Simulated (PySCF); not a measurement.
**Cyclobutanone (C4H6O): electronic excitations at several levels of theory**

How much do the electronic excitations of Cyclobutanone (C4H6O) (`O=C1CCC1`) depend on the level of theory, and what does each level cost?

Computed with PySCF 2.14.0, with density-fitted response routines of our own, on a single molecule in the gas phase. Atoms are numbered from 0 throughout.

**The experiment to reproduce.**

NIST CCCBDB Release 22 (SRD 101), experimental dipoles reports, for the gas: dipole moment 2.99 D.

The results are compared with them further down.

## 1. Starting geometry

11 atoms, charge 0, multiplicity 1; geometry from: MMFF94s.

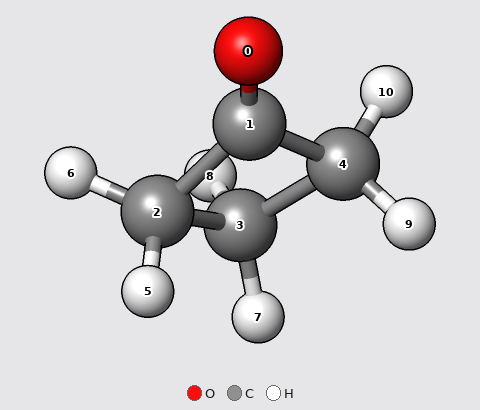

The starting geometry (oxygen red, carbon grey, hydrogen white), atoms numbered; sticks join atoms by distance.

## 2. Optimising the geometry at PBE0-D3(BJ)/def2-SVP

Job settings and geometry (Å):

```
{"job": {"xc": "PBE0", "basis": "def2-SVP", "d3": "d3bj", "grid": 1, "kind": "geom"}, "charge": 0, "multiplicity": 1}
O      2.243849    -0.407140    -0.643826
C      1.115659    -0.171397    -0.269258
C      0.118935     0.977561    -0.518704
C     -0.970667     0.048951     0.070123
C      0.106967    -0.909350     0.632824
H      0.336070     1.868534     0.076625
H     -0.014295     1.244918    -1.568691
H     -1.612020     0.513654     0.824927
H     -1.609063    -0.412310    -0.692339
H      0.319213    -0.789304     1.698628
H     -0.034648    -1.964117     0.389693
```

Started as:

```sh
$ OMP_NUM_THREADS=1 python probes_run.py task.json out
```

One launch serves the whole session: the jobs run in the order shown.

Log:

```text
step   0  E = -230.79795654  max force = 0.031135
step   1  E = -230.79983199  max force = 0.008347
step   2  E = -230.80038144  max force = 0.004662
step   3  E = -230.80048643  max force = 0.002059
step   4  E = -230.80053740  max force = 0.001142
step   5  E = -230.80056118  max force = 0.000453
step   6  E = -230.80056388  max force = 0.000211
optimisation converged
```

Run time: 38 s. Hardware: 1 thread, shared host.

Relaxation path:

```
step  energy from step 0 (eV)  largest force component (eV/Å)
   0                   0.0000                          1.6010
   1                  -0.0510                          0.4292
   2                  -0.0660                          0.2397
   3                  -0.0688                          0.1059
   4                  -0.0702                          0.0587
   5                  -0.0709                          0.0233
   6                  -0.0709                          0.0109
```

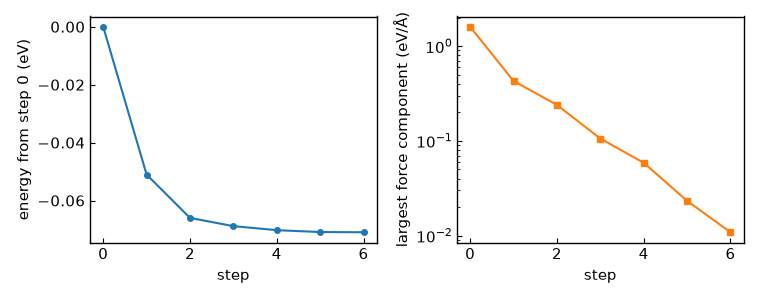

Energy and force, step by step.

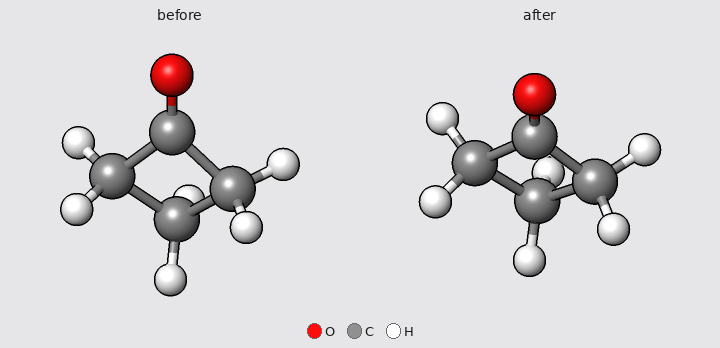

Before and after, at one scale.

Close pairs (by a distance rule), those that changed most:

```
  bond  before (Å)  after (Å)  change (Å)
 O0–C1       1.212      1.194      -0.017
 C1–C2       1.541      1.527      -0.014
 C1–C4       1.541      1.527      -0.014
 C2–H6       1.092      1.101      +0.010
C4–H10       1.092      1.101      +0.010
 C2–H5       1.093      1.102      +0.009
 C4–H9       1.093      1.102      +0.009
 C3–H7       1.094      1.098      +0.004
```

The final coordinates are the input of the step that follows.

```
                         at the end point                 value
  point group (found at 0.08 Å tolerance)                    Cs
rotational constants (GHz, main isotopes)  10.877, 4.843, 3.592
                        dipole moment (D)                  2.74
```

## 3. Excited states and response: PBE0/def2-TZVP

Job settings and geometry (Å):

```
{"job": {"kind": "uv", "xc": "PBE0", "basis": "def2-TZVP"}, "charge": 0, "multiplicity": 1}
O      2.339650    -0.170652     0.042534
C      1.150189    -0.061999     0.056150
C      0.173399     0.948570    -0.541500
C     -0.979685     0.002583    -0.128476
C      0.016116    -0.914933     0.621192
H      0.197273     1.910634    -0.003767
H      0.313635     1.155597    -1.613940
H     -1.765540     0.455193     0.490751
H     -1.456692    -0.492221    -0.985855
H     -0.036362    -0.853045     1.720599
H      0.048023    -1.979731     0.342303
```

Method: TDDFT PBE0/def2-TZVP, vertical, gas phase, core orbitals frozen in the response.

Log:

```text
coarse grid: 9152 points
cycle   1  E = -230.9413561476  dE =  6.907e-01  |g| = 7.558e-01  |ddm| = 2.490e+00
cycle   2  E = -230.5964123675  dE =  3.449e-01  |g| = 1.550e+00  |ddm| = 4.206e+00
cycle   3  E = -231.0491644882  dE = -4.528e-01  |g| = 1.672e-01  |ddm| = 3.451e+00
cycle   4  E = -231.0552795330  dE = -6.115e-03  |g| = 5.694e-02  |ddm| = 2.067e-01
cycle   5  E = -231.0560274664  dE = -7.479e-04  |g| = 7.124e-03  |ddm| = 4.354e-02
cycle   6  E = -231.0560363169  dE = -8.850e-06  |g| = 2.815e-03  |ddm| = 5.961e-03
final grid: 88272 points
cycle   7  E = -231.0481090122  dE = -2.507e-05  |g| = 1.384e-02  |ddm| = 6.209e-02
cycle   8  E = -231.0480009403  dE =  1.081e-04  |g| = 2.767e-02  |ddm| = 2.914e-02
cycle   9  E = -231.0481451654  dE = -1.442e-04  |g| = 2.090e-03  |ddm| = 2.198e-02
cycle  10  E = -231.0481460661  dE = -9.007e-07  |g| = 2.611e-04  |ddm| = 1.600e-03
cycle  11  E = -231.0481460822  dE = -1.614e-08  |g| = 3.778e-05  |ddm| = 2.550e-04
cycle  12  E = -231.0481460825  dE = -2.889e-10  |g| = 1.408e-05  |ddm| = 6.831e-05
converged SCF energy = -231.0481460825

Static polarisability (au): isotropic 47.483, principal 38.667 50.132 53.651

Singlet excitations
state   eV       nm        f      main configurations
  1   4.2736    290.1   0.00001   H->L 0.98
  2   7.0601    175.6   0.04067   H->L+1 0.98
  3   7.5521    164.2   0.00099   H-2->L 0.99
  4   7.6807    161.4   0.00472   H-3->L 0.96
  5   7.8087    158.8   0.01210   H-1->L 0.80, H->L+3 0.16
  6   7.8666    157.6   0.00001   H->L+2 0.96
  7   8.2135    151.0   0.00001   H->L+4 0.97
  8   8.2727    149.9   0.02344   H->L+3 0.80, H-1->L 0.13
  9   9.2493    134.0   0.00380   H->L+5 0.67, H-5->L 0.29
 10   9.3213    133.0   0.00108   H-1->L+1 0.98

Triplet excitations (Tamm-Dancoff, eV): 3.6991 5.9349 6.9245 7.1347
```

Run time: 34 s. Hardware: 1 thread, shared host.

Frontier orbitals and where they lie:

```
orbital      eV                       atoms
 HOMO−3  -10.15   C3 30 %, C2 15 %, C4 15 %
 HOMO−2   -9.83   C3 33 %, C4 23 %, C2 23 %
 HOMO−1   -9.57   O0 23 %, C3 16 %, C2 11 %
   HOMO   -7.16   O0 49 %, C1 20 %, C2 13 %
   LUMO   -0.67    C1 40 %, O0 24 %, C4 9 %
 LUMO+1    1.08  H8 15 %, H7 12 %, H10 11 %
 LUMO+2    1.97   C3 19 %, C2 18 %, C4 18 %
```

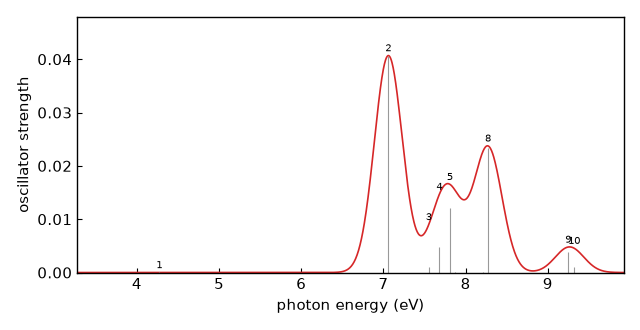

Absorption spectrum from the 10 singlet states computed; above the last one it falls off for lack of states. Lines are broadened to a width of 0.40 eV (Gaussian).

Further results of this job:

```
           property  computed  measured
  dipole moment (D)      2.99      2.99
polarisability (Å³)      7.04         –
 HOMO–LUMO gap (eV)      6.48         –
      −ε(HOMO) (eV)      7.16         –
```

Measured: gas; NIST CCCBDB Release 22 (SRD 101), experimental dipoles.

## 4. Ultraviolet spectrum: PBE0/aug-cc-pVDZ

The job, as its differences from that of step 3:

```diff
@@ -1,2 +1,2 @@
-{"job": {"kind": "uv", "xc": "PBE0", "basis": "def2-TZVP"}, "charge": 0, "multiplicity": 1}
+{"job": {"kind": "uv", "xc": "PBE0", "basis": "aug-cc-pVDZ"}, "charge": 0, "multiplicity": 1}
 O      2.339650    -0.170652     0.042534
```

Method: TDDFT PBE0/aug-cc-pVDZ, vertical, gas phase, core orbitals frozen in the response.

Log:

```text
coarse grid: 9152 points
cycle   1  E = -230.8756724302  dE =  7.140e-01  |g| = 7.159e-01  |ddm| = 8.246e+00
cycle   2  E = -230.5442146922  dE =  3.315e-01  |g| = 1.486e+00  |ddm| = 3.063e+00
cycle   3  E = -230.9785392702  dE = -4.343e-01  |g| = 1.537e-01  |ddm| = 1.947e+00
cycle   4  E = -230.9839539949  dE = -5.415e-03  |g| = 5.009e-02  |ddm| = 5.001e-01
cycle   5  E = -230.9845599839  dE = -6.060e-04  |g| = 5.956e-03  |ddm| = 1.486e-01
cycle   6  E = -230.9845664250  dE = -6.441e-06  |g| = 2.478e-03  |ddm| = 1.998e-02
final grid: 88272 points
cycle   7  E = -230.9921669768  dE = -9.022e-07  |g| = 1.303e-02  |ddm| = 2.477e-01
cycle   8  E = -230.9920658016  dE =  1.012e-04  |g| = 2.608e-02  |ddm| = 6.848e-02
cycle   9  E = -230.9922019687  dE = -1.362e-04  |g| = 2.033e-03  |ddm| = 3.690e-02
cycle  10  E = -230.9922029021  dE = -9.334e-07  |g| = 1.332e-04  |ddm| = 5.022e-03
cycle  11  E = -230.9922029064  dE = -4.345e-09  |g| = 2.951e-05  |ddm| = 4.194e-04
cycle  12  E = -230.9922029066  dE = -1.827e-10  |g| = 1.564e-05  |ddm| = 1.343e-04
converged SCF energy = -230.9922029066

Static polarisability (au): isotropic 50.245, principal 40.422 53.240 57.072

Singlet excitations
state   eV       nm        f      main configurations
  1   4.2516    291.6   0.00000   H->L 0.95
  2   6.0688    204.3   0.03969   H->L+1 0.95
  3   6.6827    185.5   0.00063   H->L+3 0.93
  4   6.7719    183.1   0.00336   H->L+2 0.97
  5   6.7808    182.8   0.00051   H->L+4 0.93
  6   7.4993    165.3   0.00055   H-2->L 0.98
  7   7.5869    163.4   0.01808   H->L+5 0.99
  8   7.6227    162.7   0.04275   H->L+6 0.87, H->L+7 0.09
  9   7.6569    161.9   0.00411   H-3->L 0.96
 10   7.7857    159.2   0.02530   H-1->L 0.92

Triplet excitations (Tamm-Dancoff, eV): 3.6852 5.9452 5.9916 6.6088
```

Run time: 29 s. Hardware: 1 thread, shared host.

Key values: HOMO -7.16 eV, LUMO -0.76 eV; lowest singlet 4.25 eV.

## 5. Excited states and response: PBE0/def2-TZVPD

The job, as its differences from that of step 4:

```diff
@@ -1,2 +1,2 @@
-{"job": {"kind": "uv", "xc": "PBE0", "basis": "aug-cc-pVDZ"}, "charge": 0, "multiplicity": 1}
+{"job": {"kind": "uv", "xc": "PBE0", "basis": "def2-TZVPD"}, "charge": 0, "multiplicity": 1}
 O      2.339650    -0.170652     0.042534
```

With the program's defaults for keys left out, this is: TDDFT PBE0/def2-TZVPD, vertical, gas phase, core orbitals frozen in the response.

Log:

```text
coarse grid: 9152 points
cycle   1  E = -230.9427978959  dE =  6.906e-01  |g| = 7.542e-01  |ddm| = 3.526e+00
cycle   2  E = -230.5909225881  dE =  3.519e-01  |g| = 1.558e+00  |ddm| = 1.565e+00
cycle   3  E = -231.0503489648  dE = -4.594e-01  |g| = 1.659e-01  |ddm| = 1.009e+00
cycle   4  E = -231.0563097763  dE = -5.961e-03  |g| = 5.794e-02  |ddm| = 2.889e-01
cycle   5  E = -231.0570876474  dE = -7.779e-04  |g| = 6.847e-03  |ddm| = 8.881e-02
cycle   6  E = -231.0570958111  dE = -8.164e-06  |g| = 2.681e-03  |ddm| = 9.555e-03
final grid: 88272 points
cycle   7  E = -231.0491846272  dE = -2.791e-05  |g| = 1.366e-02  |ddm| = 2.192e-01
cycle   8  E = -231.0490787504  dE =  1.059e-04  |g| = 2.737e-02  |ddm| = 2.968e-02
cycle   9  E = -231.0492198452  dE = -1.411e-04  |g| = 2.067e-03  |ddm| = 1.693e-02
cycle  10  E = -231.0492207258  dE = -8.805e-07  |g| = 2.628e-04  |ddm| = 2.228e-03
cycle  11  E = -231.0492207421  dE = -1.634e-08  |g| = 3.845e-05  |ddm| = 5.765e-04
cycle  12  E = -231.0492207424  dE = -3.038e-10  |g| = 1.409e-05  |ddm| = 1.226e-04
converged SCF energy = -231.0492207424

Static polarisability (au): isotropic 50.175, principal 40.553 53.092 56.881

Singlet excitations
state   eV       nm        f      main configurations
  1   4.2629    290.8   0.00000   H->L 0.97
  2   6.3642    194.8   0.04312   H->L+1 0.96
  3   6.9431    178.6   0.00003   H->L+2 0.94
  4   7.2317    171.4   0.00121   H->L+3 0.92
  5   7.4374    166.7   0.00001   H->L+4 0.82, H-2->L 0.14
  6   7.5234    164.8   0.00084   H-2->L 0.85, H->L+4 0.14
  7   7.6519    162.0   0.00429   H-3->L 0.97
  8   7.8497    157.9   0.03688   H-1->L 0.88
  9   8.1065    152.9   0.05144   H->L+5 0.96
 10   8.2595    150.1   0.02240   H->L+6 0.97

Triplet excitations (Tamm-Dancoff, eV): 3.6966 5.9310 6.2614 6.8424
```

Wall time 50 s (1 thread, shared host).

This run: HOMO -7.19 eV, LUMO -0.75 eV; lowest singlet 4.26 eV.

## 6. Excited states and response: PBE0/6-31+G*

The job, as its differences from that of step 5:

```diff
@@ -1,2 +1,2 @@
-{"job": {"kind": "uv", "xc": "PBE0", "basis": "def2-TZVPD"}, "charge": 0, "multiplicity": 1}
+{"job": {"kind": "uv", "xc": "PBE0", "basis": "6-31+G*"}, "charge": 0, "multiplicity": 1}
 O      2.339650    -0.170652     0.042534
```

With the program's defaults for keys left out, this is: TDDFT PBE0/6-31+G*, vertical, gas phase, core orbitals frozen in the response.

Log:

```text
coarse grid: 9152 points
cycle   1  E = -230.9026493211  dE =  7.056e-01  |g| = 7.073e-01  |ddm| = 3.656e+00
cycle   2  E = -230.5811201404  dE =  3.215e-01  |g| = 1.464e+00  |ddm| = 3.013e+00
cycle   3  E = -231.0046174514  dE = -4.235e-01  |g| = 1.520e-01  |ddm| = 2.314e+00
cycle   4  E = -231.0099706676  dE = -5.353e-03  |g| = 4.734e-02  |ddm| = 2.705e-01
cycle   5  E = -231.0105083539  dE = -5.377e-04  |g| = 5.530e-03  |ddm| = 7.787e-02
cycle   6  E = -231.0105138384  dE = -5.485e-06  |g| = 2.333e-03  |ddm| = 6.914e-03
final grid: 88272 points
cycle   7  E = -230.9675331511  dE =  3.106e-06  |g| = 1.287e-02  |ddm| = 7.458e-02
cycle   8  E = -230.9674338470  dE =  9.930e-05  |g| = 2.581e-02  |ddm| = 3.640e-02
cycle   9  E = -230.9675675451  dE = -1.337e-04  |g| = 1.933e-03  |ddm| = 2.416e-02
cycle  10  E = -230.9675683999  dE = -8.548e-07  |g| = 1.240e-04  |ddm| = 2.384e-03
cycle  11  E = -230.9675684035  dE = -3.529e-09  |g| = 2.629e-05  |ddm| = 2.514e-04
cycle  12  E = -230.9675684036  dE = -1.390e-10  |g| = 1.516e-05  |ddm| = 7.167e-05
converged SCF energy = -230.9675684036

Static polarisability (au): isotropic 46.496, principal 37.276 49.034 53.178

Singlet excitations
state   eV       nm        f      main configurations
  1   4.3142    287.4   0.00000   H->L 0.98
  2   6.5817    188.4   0.06675   H->L+1 0.86, H->L+2 0.12
  3   6.9420    178.6   0.00006   H->L+2 0.85, H->L+1 0.12
  4   7.1802    172.7   0.00493   H->L+3 0.94
  5   7.3189    169.4   0.00012   H->L+4 0.97
  6   7.6067    163.0   0.00072   H-2->L 0.99
  7   7.7472    160.0   0.00507   H-3->L 0.97
  8   7.9432    156.1   0.04003   H->L+5 0.95
  9   7.9900    155.2   0.03947   H-1->L 0.89
 10   8.3084    149.2   0.09569   H->L+7 0.67, H->L+6 0.30

Triplet excitations (Tamm-Dancoff, eV): 3.7425 5.9817 6.4606 6.8323
```

It took 14 s on 1 thread, shared host.

In short: HOMO -7.18 eV, LUMO -0.66 eV; lowest singlet 4.31 eV.

## 7. Side by side: electronic excitations

Excitations and ground-state properties, with basis size and wall time:

```
             run  lowest singlet (eV)  brightest (eV)      f  gap (eV)  α (Å³)  μ (D)  functions  time
  PBE0/def2-TZVP                 4.27            7.06  0.041      6.48    7.04   2.99        191  34 s
PBE0/aug-cc-pVDZ                 4.25            7.62  0.043      6.40    7.45   3.07        169  29 s
 PBE0/def2-TZVPD                 4.26            8.11  0.051      6.45    7.44   3.06        242  50 s
    PBE0/6-31+G*                 4.31            8.31  0.096      6.52    6.89   3.10        102  14 s
```

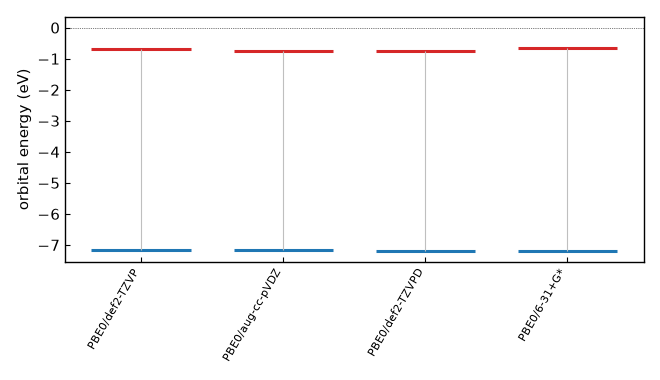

HOMO (blue) and LUMO (red) run by run.

Measured dipole: 2.99 D (gas; NIST CCCBDB Release 22 (SRD 101), experimental dipoles).

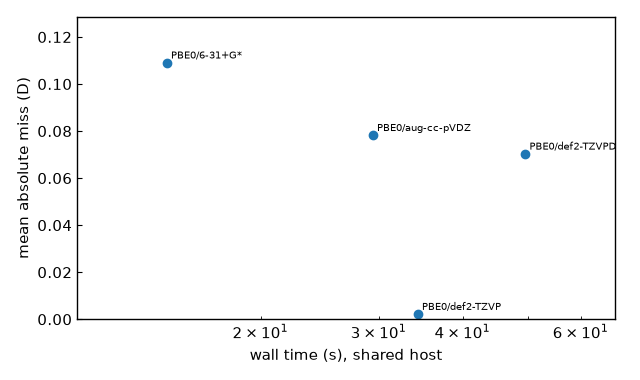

Cost against miss for the measured dipole.

## 8. What came out

| quantity | value |
| --- | --- |
| point group | Cs |
| rotational constants (main isotopes) | 10.88, 4.84, 3.59 GHz |
| lowest singlet (PBE0/def2-TZVP) | 4.27 eV (290 nm), f = 0.000 |
| brightest single state of those computed | state 2, 7.06 eV, f = 0.041 |
| lowest triplet | 3.70 eV |
| range of the lowest singlet | 4.25 to 4.31 eV |

In words: Single values in the summary come from the first run of each kind that ended normally (PBE0/def2-TZVP), which need not be the best level. Relaxing lowered the energy by 0.071 eV in 6 steps; the close pair that moved most is O0–C1, from 1.212 to 1.194 Å. The first singlet state (HOMO→LUMO 0.98) lies at 4.27 eV and is dark; of the 10 states computed, the strongest absorption comes from state 2 at 7.06 eV. The lowest triplet lies 0.57 eV below the lowest singlet (triplets in Tamm-Dancoff, singlets in full TDDFT). The basis of PBE0/def2-TZVP has no diffuse functions, so Rydberg states are missing and the high states are unreliable. The dipole moment, 2.99 D, compares with 2.99 D measured (one conformer here). The lowest singlet runs from 4.25 eV (PBE0/aug-cc-pVDZ) to 4.31 eV (PBE0/6-31+G*), while the orbital gap spans 6.40 to 6.52 eV. The lowest state need not be the same one in every run. For the measured dipole, PBE0/def2-TZVP misses least (0.00 D, 34 s) and PBE0/6-31+G* most (0.11 D, 14 s). One molecule ranks no method: errors cancel, and vibration and temperature are missing from all runs.
